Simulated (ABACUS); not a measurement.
## Run report: Tm, single-point calculation at one volume of an equation of state (part 1 of 3)

- system: Tm (Im-3m, 1 atom in the cell)
- method: Kohn-Sham DFT of a periodic cell, PBE, PseudoDojo NC SR 0.4.1 PBE standard, lanthanides 3+ (f in core), spin-polarised (ABACUS 3.10.1)

The structure derives from a Materials Project entry. It belongs to a series of runs on one base structure; here: volume scaled by 1.02.

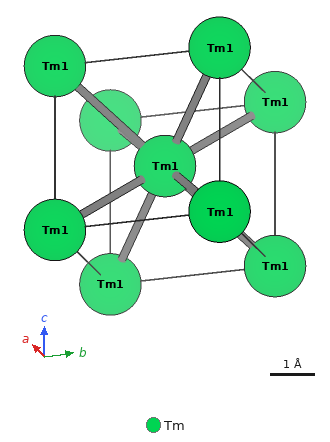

Fig. 1: The input geometry (ball-and-stick view of the cell 2 times as large as that of the calculation, set on its symmetry axes, seen at an oblique angle; atoms are numbered from 1 in the order of the input). Near neighbours in the crystal (not all of them lie inside the picture): Tm has 8 Tm at 3.44 Å.

Input:
```
INPUT_PARAMETERS
suffix              Tm
calculation         scf
basis_type          lcao
pseudo_dir          ./
orbital_dir         ./
symmetry            1
dft_functional      pbe
ecutwfc             100
pseudo_rcut         10
nspin               2
nbands              10
ks_solver           genelpa
smearing_method     fd
smearing_sigma      0.00367493
scf_thr             1e-07
scf_nmax            100
mixing_type         broyden
mixing_beta         0.4
cal_force           1
cal_stress          1
out_mul             1
```

File STRU:
```
ATOMIC_SPECIES
Tm 168.9342 Tm.upf

NUMERICAL_ORBITAL
Tm_confined-atom_8au_3s2p2d1f.orb

LATTICE_CONSTANT
1.8897261246

LATTICE_VECTORS
-1.9836003273 1.9836003273 1.9836003273
1.9836003273 -1.9836003273 1.9836003273
1.9836003273 1.9836003273 -1.9836003273

ATOMIC_POSITIONS
Direct

Tm
0.0
1
0.0000000000 0.0000000000 0.0000000000 1 1 1 mag 0
```

File KPT:
```
K_POINTS
0
Gamma
10 10 10 0 0 0
```

Launched with:
```bash
OMP_NUM_THREADS=1 mpirun -np 4 abacus > log
```

The program's output:
```
ABACUS v3.10.1

               Atomic-orbital Based Ab-initio Computation at UStc

 ------------------------------------------------------------------------------------

 READING GENERAL INFORMATION
                           global_out_dir = OUT.Tm/
                           global_in_card = INPUT
                               pseudo_dir = ./
                              orbital_dir = ./
                                    DSIZE = 4
                                    GSIZE = 1

 READING UNITCELL INFORMATION
                                    ntype = 1
                  lattice constant (Bohr) = 1.88973
              lattice constant (Angstrom) = 1

 READING ATOM TYPE 1
                               atom label = Tm
                      L=0, number of zeta = 3
                      L=1, number of zeta = 2
                      L=2, number of zeta = 2
                      L=3, number of zeta = 1
             number of atom for this type = 1
               magnetization of element 1 = 0
          Autoset magnetism for this atom = 1

                        TOTAL ATOM NUMBER = 1
DIRECT COORDINATES
    atom                   x                   y                   z     mag                  vx                  vy                  vz
taud_Tm1            0.0000000000        0.0000000000        0.0000000000  1.0000        0.0000000000        0.0000000000        0.0000000000

                          Volume (Bohr^3) = 210.678
                             Volume (A^3) = 31.2192

 Lattice vectors: (Cartesian coordinate: in unit of a_0)
              -1.9836             +1.9836             +1.9836
              +1.9836             -1.9836             +1.9836
              +1.9836             +1.9836             -1.9836
 Reciprocal vectors: (Cartesian coordinate: in unit of 2 pi/a_0)
                   +0           +0.252067           +0.252067
            +0.252067                  +0           +0.252067
            +0.252067           +0.252067                  +0
 The esolver type has been set to : ksdft_lcao

                PAO radial cut off (Bohr) = 10

 Read in pseudopotential file is Tm.upf
                     pseudopotential type = NC
          exchange-correlation functional = PBE
                 nonlocal core correction = 1
                        valence electrons = 11
                                     lmax = 3
                           number of zeta = 4
                     number of projectors = 7
                           L of projector = 0
                           L of projector = 0
                           L of projector = 1
                           L of projector = 1
                           L of projector = 2
                           L of projector = 2
                           L of projector = 3
     initial pseudo atomic orbital number = 10
 The readin total magnetization is 1

 SETUP THE ELECTRONS NUMBER
            electron number of element Tm = 11
      total electron number of element Tm = 11
            AUTOSET number of electrons:  = 11
                           occupied bands = 6
                                   NLOCAL = 26
                                   NBANDS = 10
                                   NBANDS = 10
                                   NLOCAL = 26

 SETUP THE PLANE WAVE BASIS
 energy cutoff for charge/potential (unit:Ry) = 400
            fft grid for charge/potential = [ 45, 45, 45 ]
                        fft grid division = [ 3, 3, 3 ]
        big fft grid for charge/potential = [ 15, 15, 15 ]
                                     nbxx = 900
                                     nrxx = 24300

 SETUP PLANE WAVES FOR CHARGE/POTENTIAL
                    number of plane waves = 28483
                         number of sticks = 1259

 PARALLEL PW FOR CHARGE/POTENTIAL
     PROC   COLUMNS(POT)             PW
        1            315           7122
        2            314           7119
        3            315           7121
        4            315           7121
 --------------- sum -------------------
        4           1259          28483
                            number of |g| = 258
                                  max |g| = 36.0894
                                  min |g| = 0.127075

----------- Double Check Mixing Parameters Begin ------------
mixing_type: broyden
mixing_beta: 0.4
mixing_gg0: 1
mixing_gg0_min: 0.1
mixing_beta_mag: 1.6
mixing_gg0_mag: 0
mixing_ndim: 8
----------- Double Check Mixing Parameters End ------------

 LATTICE VECTORS: (CARTESIAN COORDINATE: IN UNIT OF A0)
              -1.9836             +1.9836             +1.9836
              +1.9836             -1.9836             +1.9836
              +1.9836             +1.9836             -1.9836
                       right hand lattice = 1
                                   NORM_A = 3.4357
                                   NORM_B = 3.4357
                                   NORM_C = 3.4357
                           ALPHA (DEGREE) = 109.471
                           BETA  (DEGREE) = 109.471
                           GAMMA (DEGREE) = 109.471

 The lattice vectors have been changed (STRU_SIMPLE.cif)

(for optimal symmetric configuration:)
                             BRAVAIS TYPE = 2
                     BRAVAIS LATTICE NAME = 02. Cubic I (body-centered)
                                    ibrav = 2
                                    IBRAV = 2
                                  BRAVAIS = BODY CENTERED CUBIC
                       LATTICE CONSTANT A = 3.9672
Original cell was already a primitive cell.
                        ROTATION MATRICES = 48
              PURE POINT GROUP OPERATIONS = 48
                   SPACE GROUP OPERATIONS = 48
                              POINT GROUP = O_h
               POINT GROUP IN SPACE GROUP = O_h

 SETUP K-POINTS
                                    nspin = 2
                   Input type of k points = Monkhorst-Pack(Gamma)
                                   nkstot = 1000
                       right hand lattice = 1
(for reciprocal lattice: )
                             BRAVAIS TYPE = 3
                     BRAVAIS LATTICE NAME = 03. Cubic F (face-centered)
                                    ibrav = 3
                       right hand lattice = 1
(for k-lattice: )
                             BRAVAIS TYPE = 3
                     BRAVAIS LATTICE NAME = 03. Cubic F (face-centered)
                                    ibrav = 3
                       right hand lattice = 1
                        ROTATION MATRICES = 48
                               nkstot_ibz = 47
K-POINTS REDUCTION ACCORDING TO SYMMETRY
     IBZ    DIRECT_X    DIRECT_Y    DIRECT_Z  WEIGHT  ibz2bz
       1  0.00000000  0.00000000  0.00000000  0.0010       0
       2 -0.10000000  0.10000000  0.00000000  0.0120       1
       3 -0.20000000  0.20000000  0.00000000  0.0120       2
       4 -0.30000000  0.30000000  0.00000000  0.0120       3
       5 -0.40000000  0.40000000  0.00000000  0.0120       4
       6  0.50000000  0.50000000  0.00000000  0.0060       5
       7  0.10000000  0.10000000 -0.20000000  0.0240      11
       8 -0.10000000 -0.20000000  0.30000000  0.0480      12
       9 -0.40000000  0.30000000  0.10000000  0.0480      13
      10  0.50000000  0.40000000  0.10000000  0.0480      14
      11 -0.20000000 -0.20000000  0.40000000  0.0240      22
      12  0.50000000  0.30000000  0.20000000  0.0480      23
      13  0.40000000  0.40000000  0.20000000  0.0240      24
      14  0.40000000  0.30000000  0.30000000  0.0240      33
      15 -0.10000000 -0.10000000  0.30000000  0.0080     111
      16 -0.10000000 -0.20000000  0.40000000  0.0240     112
      17  0.50000000  0.30000000  0.10000000  0.0240     113
      18  0.40000000  0.40000000  0.10000000  0.0120     114
      19 -0.10000000  0.10000000  0.10000000  0.0060     119
      20  0.50000000  0.20000000  0.20000000  0.0240     122
      21  0.40000000  0.30000000  0.20000000  0.0480     123
      22 -0.20000000  0.20000000  0.10000000  0.0240     128
      23  0.30000000  0.30000000  0.30000000  0.0080     133
      24 -0.30000000  0.30000000  0.10000000  0.0240     137
      25 -0.30000000  0.20000000  0.20000000  0.0240     138
      26 -0.40000000  0.40000000  0.10000000  0.0240     146
      27 -0.40000000  0.30000000  0.20000000  0.0480     147
      28  0.50000000  0.50000000  0.10000000  0.0120     155
      29  0.50000000  0.40000000  0.20000000  0.0480     156
      30  0.50000000  0.30000000  0.30000000  0.0240     157
[... 17 further k points ...]

                               nkstot now = 47
[... K-POINTS DIRECT COORDINATES: 47 rows ...]

           k-point number in this process = 47
       minimum distributed K point number = 47
[... stars of the k points ...]
                             nks(nspin=2) = 94
                          nkstot(nspin=2) = 94

[... K-POINTS CARTESIAN COORDINATES: 94 rows ...]

[... K-POINTS DIRECT COORDINATES: 94 rows ...]

 SETUP PLANE WAVES FOR WAVE FUNCTIONS
     energy cutoff for wavefunc (unit:Ry) = 100
              fft grid for wave functions = [ 45, 45, 45 ]
                    number of plane waves = 5425
                         number of sticks = 411

 PARALLEL PW FOR WAVE FUNCTIONS
     PROC   COLUMNS(POT)             PW
        1            102           1354
        2            103           1357
        3            103           1357
        4            103           1357
 --------------- sum -------------------
        4            411           5425

 SET NONLOCAL PSEUDOPOTENTIAL PROJECTORS
 max number of nonlocal projetors among all species is 7

 -------------------------------------------
 SELF-CONSISTENT
 -------------------------------------------

 SETUP SEARCHING RADIUS FOR PROGRAM TO SEARCH ADJACENT ATOMS
                  longest orb rcut (Bohr) = 8
   longest nonlocal projector rcut (Bohr) = 2.54
                     search radius (Bohr) = 21.1
              searching radius is (Bohr)) = 21.1
         searching radius unit is (Bohr)) = 1.89
                         PeriodicBoundary = 1
                        Radius(unit:lat0) = 11.2
                                   glayer = [ 5, 5, 5 ]
                             glayer_minus = [ 4, 4, 4 ]

Find the coordinate range of the input atom(unit:lat0).
                                  min_tau = [ -23.8, -23.8, -23.8 ]
                                  max_tau = [ 23.8, 23.8, 23.8 ]
                                BoxNumber = [ 9, 9, 9 ]

 SETUP EXTENDED REAL SPACE GRID FOR GRID INTEGRATION
                          real space grid = [ 45, 45, 45 ]
                 big cell numbers in grid = [ 15, 15, 15 ]
             meshcell numbers in big cell = [ 3, 3, 3 ]
                        extended fft grid = [ 23, 23, 23 ]
                dimension of extened grid = [ 62, 62, 62 ]
                            UnitCellTotal = 125
              Atom number in sub-FFT-grid = 1
    Local orbitals number in sub-FFT-grid = 26
                                ParaV.nnr = 10985
                                 init_chg = atomic

 LCAO ALGORITHM --------------- ION=   1  ELEC=   1--------------------------------
          total magnetism (Bohr mag/cell) = 0.458322
       absolute magnetism (Bohr mag/cell) = 0.458322
                        nelec for spin up = 5.72916
                      nelec for spin down = 5.27084

 Density error is 0.083069283676
----------------------------------------------------------
     Energy           Rydberg                 eV
----------------------------------------------------------
 E_KohnSham     -91.7054602007       -1247.7167964415
 E_Harris       -92.0971017676       -1253.0453533246
 E_Fermi        0.7346451360         9.9953598578
----------------------------------------------------------

 LCAO ALGORITHM --------------- ION=   1  ELEC=   2--------------------------------
          total magnetism (Bohr mag/cell) = 0.385299
       absolute magnetism (Bohr mag/cell) = 0.385303
                        nelec for spin up = 5.69265
                      nelec for spin down = 5.30735

 Density error is 0.047629745815
----------------------------------------------------------
     Energy           Rydberg                 eV
----------------------------------------------------------
 E_KohnSham     -91.7081530283       -1247.7534342414
 E_Harris       -91.9380510572       -1250.8813573924
 E_Fermi        0.7319233200         9.9583276504
----------------------------------------------------------

 LCAO ALGORITHM --------------- ION=   1  ELEC=   3--------------------------------
          total magnetism (Bohr mag/cell) = 0.379772
       absolute magnetism (Bohr mag/cell) = 0.379772
                        nelec for spin up = 5.68989
                      nelec for spin down = 5.31011

 Density error is 0.0175663161229
----------------------------------------------------------
     Energy           Rydberg                 eV
----------------------------------------------------------
 E_KohnSham     -91.7079110719       -1247.7501422545
 E_Harris       -91.8688311427       -1249.9395721403
 E_Fermi        0.7303829737         9.9373701639
----------------------------------------------------------

 LCAO ALGORITHM --------------- ION=   1  ELEC=   4--------------------------------
          total magnetism (Bohr mag/cell) = 0.312066
       absolute magnetism (Bohr mag/cell) = 0.312066
                        nelec for spin up = 5.65603
                      nelec for spin down = 5.34397

 Density error is 0.00396599536115
----------------------------------------------------------
     Energy           Rydberg                 eV
----------------------------------------------------------
 E_KohnSham     -91.7081697530       -1247.7536617914
 E_Harris       -91.7010313176       -1247.6565383965
 E_Fermi        0.7273838364         9.8965648086
----------------------------------------------------------

 LCAO ALGORITHM --------------- ION=   1  ELEC=   5--------------------------------
          total magnetism (Bohr mag/cell) = 0.279743
       absolute magnetism (Bohr mag/cell) = 0.279743
                        nelec for spin up = 5.63987
                      nelec for spin down = 5.36013

 Density error is 0.00204421333537
----------------------------------------------------------
     Energy           Rydberg                 eV
----------------------------------------------------------
 E_KohnSham     -91.7081635577       -1247.7535775012
 E_Harris       -91.6931199813       -1247.5488991431
 E_Fermi        0.7273646203         9.8963033601
----------------------------------------------------------

 LCAO ALGORITHM --------------- ION=   1  ELEC=   6--------------------------------
          total magnetism (Bohr mag/cell) = 0.225718
       absolute magnetism (Bohr mag/cell) = 0.225718
                        nelec for spin up = 5.61286
                      nelec for spin down = 5.38714

 Density error is 0.00154175238802
----------------------------------------------------------
     Energy           Rydberg                 eV
----------------------------------------------------------
 E_KohnSham     -91.7082074483       -1247.7541746628
 E_Harris       -91.7066814961       -1247.7334130181
 E_Fermi        0.7277449258         9.9014776820
----------------------------------------------------------

 LCAO ALGORITHM --------------- ION=   1  ELEC=   7--------------------------------
          total magnetism (Bohr mag/cell) = 0.192065
       absolute magnetism (Bohr mag/cell) = 0.192065
                        nelec for spin up = 5.59603
                      nelec for spin down = 5.40397

 Density error is 0.00127228716632
----------------------------------------------------------
     Energy           Rydberg                 eV
----------------------------------------------------------
 E_KohnSham     -91.7081869281       -1247.7538954710
 E_Harris       -91.7087041257       -1247.7609323060
 E_Fermi        0.7278377459         9.9027405632
----------------------------------------------------------

 LCAO ALGORITHM --------------- ION=   1  ELEC=   8--------------------------------
          total magnetism (Bohr mag/cell) = 0.13015
       absolute magnetism (Bohr mag/cell) = 0.13015
                        nelec for spin up = 5.56507
                      nelec for spin down = 5.43493

 Density error is 0.000851526369986
----------------------------------------------------------
     Energy           Rydberg                 eV
```

Time and hardware: the PBE equation of state behind this took 16 s of wall time on 4 MPI ranks of AMD EPYC 7B13 (Zen 3). The host was shared with other jobs.
